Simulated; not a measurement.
**BPH2+ (doublet): one geometry, many settings**

What do other methods and options give for BPH2+ (doublet) at this geometry, and how long do they take?

Program: an electronic-structure code, Gaussian basis. Level of theory: the settings change from run to run. These are calculated values, not measurements.

28 further runs of the same task are left out: 3 for a known fault of the program, 13 that didn't finish, 12 set aside as unsound or not needed.

### Step 1. The system

The geometry is a PBE0/def2-TZVP stationary point (not a proven minimum) of the parent state, kept for this charge and spin.

4 atoms, charge 1, spin multiplicity 2.

Atoms are counted from 1 here; the program's logs count them from 0.

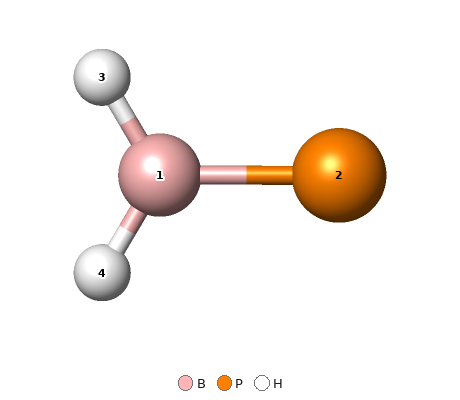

The geometry (boron pink, phosphorus orange, hydrogen white); atoms are numbered from 1 in the order of the file.

As a file:

```
B     0.0000    0.0000    1.3070
P     0.0000    0.0000   -0.5808
H     0.0000    1.0318    1.9144
H     0.0000   -1.0318    1.9144
```

### Step 2. CISD/6-31++G**

in.yaml

```yaml
crystal:
  periodic: [false, false, false]
  atoms:
    - {symbol: B, position_ang: [0.000000, 0.000000, 1.306995]}
    - {symbol: P, position_ang: [0.000000, 0.000000, -0.580784]}
    - {symbol: H, position_ang: [0.000000, 1.031797, 1.914372]}
    - {symbol: H, position_ang: [0.000000, -1.031797, 1.914372]}
basis:
  gaussian: {orbitals: "6-31++G**"}
total_charge: 1
magnetization: {spin_polarized: false, initial_magnetization: 1}
correlation: {active_space: {ras: {orbitals: [4, 1, 43], electrons: 9, max_holes: 2, max_particles: 2}, fixed_orbitals: true}}
scf: {lower_state_search: full}
```

Command:

```sh
$ dft run in.yaml --threads 1 --pin off --events-out ev --progress --plain --max-ram 2393MiB
```

Output:

```text
Functional definition: HF
  name "HF"
  cite "Fock, Z. Phys. 61, 126 (1930) doi:10.1007/BF01340294"
  parent pbe
  exchange = exact_x
  correlation = 0
477 factors; integrals over basis functions are off by at most 9.9e-4 eV
mean field evaluation 1: about -9962.0228 eV, gradient 2.1e1 eV
mean field evaluation 2: about -9962.0621 eV, gradient 2.1e1 eV
mean field evaluation 4: about -9964.3857 eV, gradient 2.1e0 eV
mean field evaluation 8: about -9964.4542 eV, gradient 1.6e-1 eV
mean field evaluation 16: about -9963.6499 eV, gradient 2.3e-1 eV
mean field evaluation 32: about -9964.0492 eV, gradient 1.6e0 eV
mean field evaluation 64: about -9963.5629 eV, gradient 3.0e0 eV
mean field evaluation 96: about -9963.6501 eV, gradient 1.8e-4 eV
mean field evaluation 128: about -9963.6670 eV, gradient 1.3e1 eV
mean field -9964.45450347 eV, -366.1869488528 hartree, gradient 2.4e-6 eV, S^2 0.750000; 12 other end points of the search recorded, 0 dependent functions left out
reference -9964.45450347 eV, -366.1869488528 hartree; 11, 10 occupied and 43, 44 virtual orbitals, 477 factors
state -9969.22424474 eV, -366.3622336112 hartree
Total energy: -9969.22424474 eV, -366.3622336112 hartree
```

It took 12 s on 1 thread of Intel Xeon at 2.50GHz, shared host.

From the report: 23,121 determinants.

### Step 3. CCSD(T) on ROHF/6-31++G**

Edit in.yaml of step 2 so:

```diff
@@ -11,3 +11,4 @@
 magnetization: {spin_polarized: false, initial_magnetization: 1}
-correlation: {active_space: {ras: {orbitals: [4, 1, 43], electrons: 9, max_holes: 2, max_particles: 2}, fixed_orbitals: true}}
-scf: {lower_state_search: full}
+correlation: {method: ccsd_t, electrons: outside_noble_gas}
+accuracy: high
+scf: {lower_state_search: off}
```

Launched as before.

Output (excerpt; [...] marks lines left out):

```text
Functional definition: HF
  name "HF"
  cite "Fock, Z. Phys. 61, 126 (1930) doi:10.1007/BF01340294"
  parent pbe
[...]
1022 factors; integrals over basis functions are off by at most 4.1e-9 eV
[...]
mean field -9964.45451231 eV, -366.1869491776 hartree, gradient 3.8e-8 eV, S^2 0.750000; 0 other end points of the search recorded, 0 dependent functions left out
6 core orbitals not correlated: weight in the atoms' cores, before any rotation towards them, 1.000 or more for the frozen orbitals, at most 0.000 for the correlated occupied ones
reference -9964.45451231 eV, -366.1869491776 hartree; 5, 4 occupied and 43, 44 virtual orbitals, 1022 factors
second order -4.03130495 eV of doubles, -0.06317738 eV of singles
cycle   1  -4.77986498 eV  change   -6.8e-1 eV  update   7.3e-2
[...]
cycle  24  -5.09632602 eV  change   6.9e-10 eV  update   1.1e-9
perturbative correction -0.14786076 eV, -0.0054337827 hartree
Total energy: -9969.69869909 eV, -366.3796694871 hartree
Checks for a lower state left out: stability, starts, cluster_reference, orbital_swaps, neighbouring_geometries, increment
```

It took 9.5 s on 1 thread of Intel Xeon at 2.50GHz, shared host.

From the report: correlation -5.2442 eV; T1 0.027; largest double amplitude 0.07.

### Step 4. MP2 on ROHF/cc-pVDZ

Edit in.yaml of step 3 so:

```diff
@@ -8,7 +8,6 @@
 basis:
-  gaussian: {orbitals: "6-31++G**"}
+  gaussian: {orbitals: cc-pVDZ, fitting: {mean_field: def2-universal-jkfit}}
 total_charge: 1
 magnetization: {spin_polarized: false, initial_magnetization: 1}
-correlation: {method: ccsd_t, electrons: outside_noble_gas}
-accuracy: high
-scf: {lower_state_search: off}
+correlation: {method: mp2, electrons: valence}
+output: {forces: true}
```

Launched as before.

Output (excerpt; [...] marks lines left out):

```text
Functional definition: HF
  name "HF"
  cite "Fock, Z. Phys. 61, 126 (1930) doi:10.1007/BF01340294"
  parent pbe
[...]
239 factors; integrals over basis functions are off by at most 2.6e-1 eV
[...]
mean field -9964.92912499 eV, -366.2043908717 hartree, gradient 2.2e-6 eV, S^2 0.750000; 6 other end points of the search recorded, 0 dependent functions left out
[...]
6 core orbitals not correlated: weight in the atoms' cores, before any rotation towards them, 1.000 or more for the frozen orbitals, at most 0.000 for the correlated occupied ones
reference -9964.92912499 eV, -366.2043908717 hartree; 5, 4 occupied and 31, 32 virtual orbitals, 239 factors
second order -4.03115156 eV of doubles, -0.06743171 eV of singles
[...]
Total energy: -9969.02770826 eV, -366.3550110289 hartree
Atom 0 at     0.000000     0.000000     1.306995 Å, force    -0.000000    -0.000000    -0.006004 eV/Å
Atom 1 at     0.000000     0.000000    -0.580784 Å, force    -0.000000    -0.000000     0.176206 eV/Å
Atom 2 at     0.000000     1.031797     1.914372 Å, force     0.000000     0.313434    -0.085101 eV/Å
Atom 3 at     0.000000    -1.031797     1.914372 Å, force    -0.000000    -0.313434    -0.085101 eV/Å
Dipole moment:    -0.000000     0.000000     0.015429 e Å
```

Run time: 6.5 s. Hardware: 1 thread of Intel Xeon at 2.50GHz, shared host.

### Step 5. NEVPT2(5,4)/cc-pVDZ

Edit in.yaml of step 4 so:

```diff
@@ -8,6 +8,7 @@
 basis:
-  gaussian: {orbitals: cc-pVDZ, fitting: {mean_field: def2-universal-jkfit}}
+  gaussian: {orbitals: cc-pVDZ}
 total_charge: 1
 magnetization: {spin_polarized: false, initial_magnetization: 1}
-correlation: {method: mp2, electrons: valence}
+hamiltonian: {pseudopotentials: {relativity: scalar}}
+correlation: {method: sc_nevpt2, electrons: outside_noble_gas, active_space: {window: {electrons: 5, orbitals: 4}, states: [{multiplicity: 2, weights: [1, 1, 1]}]}}
 output: {forces: true}
```

The command is unchanged.

Output (excerpt; [...] marks lines left out):

```text
Functional definition: HF
  name "HF"
  cite "Fock, Z. Phys. 61, 126 (1930) doi:10.1007/BF01340294"
  parent pbe
[...]
778 factors; integrals over basis functions are off by at most 2.2e-7 eV
[...]
mean field -9984.95914027 eV, -366.9404803566 hartree, gradient 8.9e-7 eV, S^2 0.750000; 6 other end points of the search recorded, 0 dependent functions left out
reference -9984.95914027 eV, -366.9404803566 hartree; 11, 10 occupied and 31, 32 virtual orbitals, 778 factors
state -9985.23768239 eV, -366.9507165905 hartree
state -9984.37235261 eV, -366.9189163077 hartree
state -9983.07720799 eV, -366.8713206208 hartree
state -9985.23768239 eV, -366.9507165905 hartree; corrected -9989.08152582 eV, -367.0919752313 hartree
state -9984.37235261 eV, -366.9189163077 hartree; corrected -9988.15347747 eV, -367.0578700835 hartree
state -9983.07720799 eV, -366.8713206208 hartree; corrected -9987.18912036 eV, -367.0224306134 hartree
[...]
Total energy: -9988.14137455 eV, -367.0574253094 hartree
Relativity: scalar
Atom 0 at     0.000000     0.000000     1.306995 Å, force    -0.000000    -0.000000     1.274729 eV/Å
Atom 1 at     0.000000     0.000000    -0.580784 Å, force     0.000000     0.000000    -0.546615 eV/Å
Atom 2 at     0.000000     1.031797     1.914372 Å, force     0.000000     0.414832    -0.364057 eV/Å
Atom 3 at     0.000000    -1.031797     1.914372 Å, force    -0.000000    -0.414832    -0.364057 eV/Å
Dipole moment:    -0.000000     0.000000     0.005434 e Å
```

Wall time 9.5 s (1 thread of Intel Xeon at 2.50GHz, shared host).

From the report: 6 determinants; active occupations (of the averaged states) 1.98, 1.65, 0.99, 0.37.

### Step 6. NEVPT2(7,7)/cc-pVDZ

in.yaml

```yaml
crystal:
  periodic: [false, false, false]
  atoms:
    - {symbol: B, position_ang: [0.000000, 0.000000, 1.306995]}
    - {symbol: P, position_ang: [0.000000, 0.000000, -0.580784]}
    - {symbol: H, position_ang: [0.000000, 1.031797, 1.914372]}
    - {symbol: H, position_ang: [0.000000, -1.031797, 1.914372]}
basis:
  gaussian: {orbitals: cc-pVDZ}
total_charge: 1
magnetization: {spin_polarized: false, initial_magnetization: 1}
hamiltonian: {pseudopotentials: {relativity: none}}
correlation: {method: sc_nevpt2, electrons: outside_noble_gas, active_space: {window: {electrons: 7, orbitals: 7}}}
output: {forces: true}
```

Same command.

Output (excerpt; [...] marks lines left out):

```text
Functional definition: HF
  name "HF"
  cite "Fock, Z. Phys. 61, 126 (1930) doi:10.1007/BF01340294"
  parent pbe
[...]
409 factors; integrals over basis functions are off by at most 8.1e-4 eV
[...]
mean field -9964.92930013 eV, -366.2043973082 hartree, gradient 1.0e-6 eV, S^2 0.750000; 6 other end points of the search recorded, 0 dependent functions left out
reference -9964.92930013 eV, -366.2043973082 hartree; 11, 10 occupied and 31, 32 virtual orbitals, 409 factors
state -9966.27742386 eV, -366.2539399415 hartree
state -9966.27742386 eV, -366.2539399415 hartree; corrected -9969.19892011 eV, -366.3613029482 hartree
state -9966.25745542 eV, -366.2532061149 hartree
state -9966.25745542 eV, -366.2532061149 hartree; corrected -9969.16120674 eV, -366.3599170074 hartree
state -9966.27742386 eV, -366.2539399415 hartree; corrected -9969.19892011 eV, -366.3613029482 hartree
[...]
Total energy: -9969.19892011 eV, -366.3613029482 hartree
Atom 0 at     0.000000     0.000000     1.306995 Å, force    -0.000000     0.000000     0.078501 eV/Å
Atom 1 at     0.000000     0.000000    -0.580784 Å, force     0.000000     0.000000     0.058623 eV/Å
Atom 2 at     0.000000     1.031797     1.914372 Å, force     0.000000     0.283866    -0.068562 eV/Å
Atom 3 at     0.000000    -1.031797     1.914372 Å, force    -0.000000    -0.283866    -0.068562 eV/Å
Dipole moment:     0.000000    -0.000000    -0.005677 e Å
```

It took 24 s on 1 thread of Intel Xeon at 2.50GHz, shared host.

From the report: 304 determinants; active occupations 2.00, 1.98, 1.93, 1.00, 0.05, 0.02, 0.02.

### Step 7. CCSD on UHF/6-31G*

in.yaml

```yaml
crystal:
  periodic: [false, false, false]
  atoms:
    - {symbol: B, position_ang: [0.000000, 0.000000, 1.306995]}
    - {symbol: P, position_ang: [0.000000, 0.000000, -0.580784]}
    - {symbol: H, position_ang: [0.000000, 1.031797, 1.914372]}
    - {symbol: H, position_ang: [0.000000, -1.031797, 1.914372]}
basis:
  gaussian: {orbitals: "6-31G*"}
total_charge: 1
magnetization: {spin_polarized: true, initial_magnetization: 1}
correlation: {method: ccsd, electrons: outside_noble_gas}
```

Launched as before.

Output (excerpt; [...] marks lines left out):

```text
Functional definition: HF
  name "HF"
  cite "Fock, Z. Phys. 61, 126 (1930) doi:10.1007/BF01340294"
  parent pbe
[...]
370 factors; integrals over basis functions are off by at most 8.9e-4 eV
[...]
mean field -9964.50224760 eV, -366.1887034171 hartree, gradient 2.5e-6 eV, S^2 0.941600; 16 other end points of the search recorded, 0 dependent functions left out
determinant -9964.50224760 eV, -366.1887034171 hartree, with singles and doubles -9969.10965919 eV, -366.3580226701 hartree
determinant -9963.69648133 eV, -366.1590920529 hartree, with singles and doubles -9968.21542577 eV, -366.3251601978 hartree
determinant -9963.10521734 eV, -366.1373635019 hartree, with singles and doubles -9967.39427292 eV, -366.2949833874 hartree
determinant -9963.02230371 eV, -366.1343164821 hartree, with singles and doubles -9967.42465365 eV, -366.2960998586 hartree
determinant -9962.94046799 eV, -366.1313090752 hartree, with singles and doubles -9967.37924449 eV, -366.2944311028 hartree
determinant -9962.38796766 eV, -366.1110050624 hartree, with singles and doubles -9967.26774530 eV, -366.2903335830 hartree
determinant -9964.48488134 eV, -366.1880652188 hartree, with singles and doubles -9969.14727017 eV, -366.3594048480 hartree
determinant -9964.50224760 eV, -366.1887034171 hartree, with singles and doubles -9969.14198219 eV, -366.3592105184 hartree
determinant -9964.48488134 eV, -366.1880652188 hartree, with singles and doubles -9969.14786869 eV, -366.3594268434 hartree
6 core orbitals not correlated: weight in the atoms' cores, before any rotation towards them, 1.000 or more for the frozen orbitals, at most 0.000 for the correlated occupied ones
reference -9964.48488134 eV, -366.1880652188 hartree; 5, 4 occupied and 27, 28 virtual orbitals, 370 factors
second order -3.66042210 eV of doubles, -0.00000000 eV of singles
cycle   1  -4.66298462 eV  change    2.7e-6 eV  update   2.3e-6
Total energy: -9969.14786596 eV, -366.3594267429 hartree
```

Wall time 18 s (1 thread of Intel Xeon at 2.50GHz, shared host).

From the report: ⟨S²⟩ of the determinant 0.760 (pure doublet: 0.75); correlation -4.6630 eV; T1 0.028; largest double amplitude 0.07.

[end of part 1 of 2]
